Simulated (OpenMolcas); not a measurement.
# Multiconfigurational calculation for V⁴⁺

V⁴⁺, among 6 point charges of −2 e at 1.83 Å, octahedron (Oh), whose field is part of the energies. Computed at this level: state-averaged CASSCF, active space 1 electron in the shell 3d, basis ANO-RCC-VTZP, DKH2 scalar Hamiltonian, spin-orbit coupling by RASSI with atomic mean-field integrals (OpenMolcas).

Input file:
```
&GATEWAY
Coord
1

V 0.0 0.0 0.0
Basis=ANO-RCC-VTZP
Group=XYZ
NoMove
AngMom=0.0 0.0 0.0
AMFI
XField
3 Angstrom 0
1.830000 0.000000 0.000000 -2.000000
0.000000 1.830000 0.000000 -2.000000
0.000000 0.000000 1.830000 -2.000000
&SEWARD
&RASSCF
FileOrb=start.orb
Symmetry=1
Spin=2
nActEl=1 0 0
Inactive=3 6
Ras2=5 0
CIRoot=5 5 1
SDav=5
CIMx=300
Iter=120 100
PrWF=0.3
OrbListing=Nothing
MaxOrb=0
>>> COPY $Project.JobIph JOB001
&RASSI
NrOfJobIphs=1 5
1 2 3 4 5
IphNames
JOB001
EJob
SpinOrbit
DIPRint=1.0
SOCoupling=1000.0
Subsets=2
Property=9
'ANGMOM' 1 'ANGMOM' 2 'ANGMOM' 3 'MLTPL  1' 1 'MLTPL  1' 2 'MLTPL  1' 3
'AMFI' 1 'AMFI' 2 'AMFI' 3
SOProperty=3
'ANGMOM' 1 'ANGMOM' 2 'ANGMOM' 3
```

The file start.orb holds starting orbitals from an earlier step. A driver script formed the levels outside the program, from RASSI's spin-orbit matrix and the active-space energies, averaged over the components of each term or state.

Hardware: 1 CPU thread, shared host.

Output (extracts):
```
--- SEWARD ---
Basis set label: V.ANO-RCC...6S5P3D2F1G.

      Electronic valence basis set:
      ------------------
      Associated Effective Charge  23.000000 au
      Associated Actual Charge     23.000000 au
      Nuclear Model: Point charge

      Shell  nPrim  nBasis  Cartesian Spherical Contaminant
         s      21       6        X
         p      15       5        X
         d      10       3                 X
         f       6       2                 X
         g       4       1                 X
                  Relativistic Douglas-Kroll-Hess integrals:
                    - DKH order of Hamiltonian: 2
                    - DKH order of Properties : 0
                  Atomic mean-field integrals
--- RASSCF ---
Wave function specifications:
      -----------------------------

      Number of closed shell electrons          18
      Number of electrons in active shells       1
      Max number of holes in RAS1 space          0
      Max nr of electrons in RAS3 space          0
      Number of inactive orbitals                9
      Number of active orbitals                  5
      Number of secondary orbitals              45
      Spin quantum number                      0.5
      State symmetry                             1
Orbital specifications:
      -----------------------

      Symmetry species                           1   2
                                                ag  au
      Frozen orbitals                            0   0
      Inactive orbitals                          3   6
      Active orbitals                            5   0
      RAS1 orbitals                              0   0
      RAS2 orbitals                              5   0
      RAS3 orbitals                              0   0
      Secondary orbitals                        22  23
      Deleted orbitals                           0   0
      Number of basis functions                 30  29
      Number of CSFs                             5
      Number of root(s) required                 5
      Iter CI   SX   CI       RASSCF       Energy    max ROT     max BLB   max BLB  Level Ln srch  Step   QN
          iter iter root      energy       change     param      element    value   shift minimum  type update
 Nr of preliminary CI iterations:   1
        1   1    9    0  -958.30529507    0.00E+00  -2.34E-01*   6  12 2 -5.30E-01*  0.72   0.00    SX    NO
        2   1    9    0  -958.56581659   -2.61E-01* -6.97E-02    6  15 2 -7.07E-02*  0.85   0.00    SX    NO
        3   1    8    0  -958.57753037   -1.17E-02* -2.40E-02    6  15 2 -2.05E-02*  0.87   0.00    SX    NO
        4   1    8    0  -958.57882795   -1.30E-03* -9.12E-03    5  14 2 -6.26E-03*  0.87   0.00    SX    NO
        5   1    7    0  -958.57898040   -1.52E-04* -4.74E-03    6  15 2 -1.90E-03*  0.88   1.53    LS   YES
        6   1    7    0  -958.57900125   -2.08E-05*  5.45E-04    3   9 1 -4.22E-04*  0.88   1.02    QN   YES
        7   1    6    0  -958.57900187   -6.28E-07* -2.67E-04    6   9 2 -1.44E-04*  0.88   1.49    LS   YES
        8   1    5    0  -958.57900195   -7.61E-08* -4.42E-05    6  12 2  3.98E-05   0.88   1.00    QN   YES
        9   1    4    0  -958.57900195   -3.22E-09  -2.80E-06    3  11 1  6.55E-06   0.88   1.05    QN   YES
      Convergence after  9 iterations
       10   1    4    0  -958.57900195   -6.23E-11  -2.80E-06    3   9 1  1.37E-06   0.88   1.05    QN   YES
      Natural orbitals and occupation numbers for root  1
      sym 1:   1.000000   0.000000   0.000000  -0.000000   0.000000
      Natural orbitals and occupation numbers for root  2
      sym 1:   0.000000   1.000000   0.000000   0.000000   0.000000
      Natural orbitals and occupation numbers for root  3
      sym 1:   0.000000   0.000000   0.000000   1.000000   0.000000
::    RASSCF root number  1 Total energy:   -958.59003233
::    RASSCF root number  2 Total energy:   -958.59003233
::    RASSCF root number  3 Total energy:   -958.59003233
::    RASSCF root number  4 Total energy:   -958.56245638
::    RASSCF root number  5 Total energy:   -958.56245638
--- RASSI ---
SPIN-FREE ENERGIES:
  (Shifted by EMIN (a.u.) =       -958.5900323330)

 SF State       Relative EMIN(au)   Rel lowest level(eV)    D:o, cm**(-1)      L_eff

     1             0.0000000000        0.0000000000              0.0000         2.0
     2             0.0000000000        0.0000000000              0.0000         2.0
     3             0.0000000000        0.0000000000              0.0000         2.0
     4             0.0275759492        0.7503798040           6052.2213         2.0
     5             0.0275759492        0.7503798040           6052.2213         2.0
     Dipole printing threshold changed to   1.00000000E+00
Eigenvalues of complex Hamiltonian:
   -----------------------------------
  (Shifted by EMIN (a.u.) =       -958.5900323330)

 SO State       Relative EMIN(au)   Rel lowest level(eV)    D:o, cm**(-1)     J-value

     1            -0.0006074660        0.0000000000              0.0000         1.7
     2            -0.0006074660        0.0000000000              0.0000         1.6
     3            -0.0006074660        0.0000000000              0.0000         1.4
     4            -0.0006074660        0.0000000000              0.0000         1.3
     5             0.0010841665        0.0460316664            371.2704         2.0
     6             0.0010841665        0.0460316664            371.2704         2.0
     7             0.0276413320        0.7686889531           6199.8945         2.1
     8             0.0276413320        0.7686889531           6199.8945         2.1
     9             0.0276413320        0.7686889531           6199.8945         1.2
    10             0.0276413320        0.7686889531           6199.8945         1.2
Weights of the five most important spin-orbit-free states for each spin-orbit state.

 SO State  Total energy (au)           Spin-free states, spin, and weights
 -------------------------------------------------------------------------------------------------------
    1        -0.000607       3 0.5  0.6651    2 0.5  0.1665    1 0.5  0.1661    5 0.5  0.0017    4 0.5  0.0006
    2        -0.000607       2 0.5  0.5238    1 0.5  0.2524    3 0.5  0.2216    5 0.5  0.0014    4 0.5  0.0009
    3        -0.000607       3 0.5  0.4436    1 0.5  0.4120    2 0.5  0.1421    4 0.5  0.0014    5 0.5  0.0009
    4        -0.000607       1 0.5  0.4998    2 0.5  0.4979    4 0.5  0.0017    5 0.5  0.0006    3 0.5  0.0000
    5         0.001084       1 0.5  0.3333    3 0.5  0.3333    2 0.5  0.3333    5 0.5  0.0000    4 0.5  0.0000
    6         0.001084       3 0.5  0.3333    2 0.5  0.3333    1 0.5  0.3333    4 0.5  0.0000    5 0.5  0.0000
    7         0.027641       5 0.5  0.9977    3 0.5  0.0012    2 0.5  0.0012    1 0.5  0.0000    4 0.5  0.0000
    8         0.027641       5 0.5  0.9977    3 0.5  0.0012    2 0.5  0.0012    4 0.5  0.0000    1 0.5  0.0000
    9         0.027641       4 0.5  0.9977    1 0.5  0.0015    2 0.5  0.0004    3 0.5  0.0004    5 0.5  0.0000
   10         0.027641       4 0.5  0.9977    1 0.5  0.0015    2 0.5  0.0004    3 0.5  0.0004    5 0.5  0.0000
 -------------------------------------------------------------------------------------------------------
```

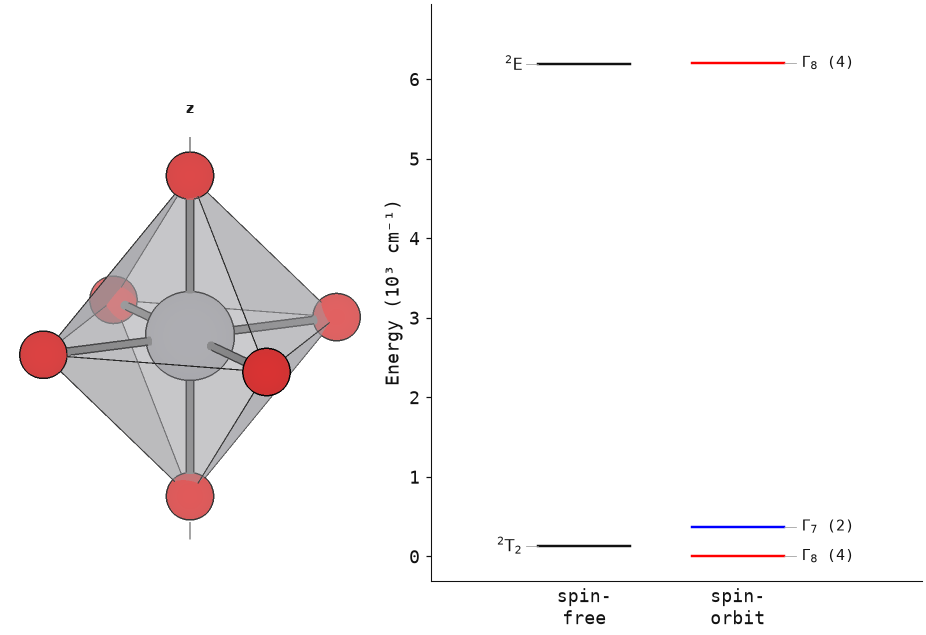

*V⁴⁺ (3d) among 6 point charges of −2 e at 1.83 Å, arranged as: octahedron (Oh), with its levels. Labels give the representation in O, Td, D4 or D3 as the site allows (double group for half-integer spin) where it could be assigned and, in brackets, the degeneracy; spin-free states, where drawn, share the zero of the spin-orbit levels.*

The ground level is Γ₈, 4-fold degenerate, 100 % from states of spin multiplicity 2. The next level lies at 371 cm⁻¹ (Γ₇). The lowest spin-free state is ²T₂, from the free-ion D term; of the same spin there follows at 6,050 cm⁻¹ (²E) above it. A ligand-field fit to the spin-free states gives |10Dq| = 6,050 cm⁻¹.

Summary:

- outcome: converged
- energy of the lowest spin-free term: −958.59003 hartree
- energy of the lowest spin-orbit level: −958.59064 hartree
- largest spread among components of a term: 0.0 cm⁻¹
- wall time: 1.5 s

Remarks:

Caveats: point charges lack covalency, field too small at true ligand charges.
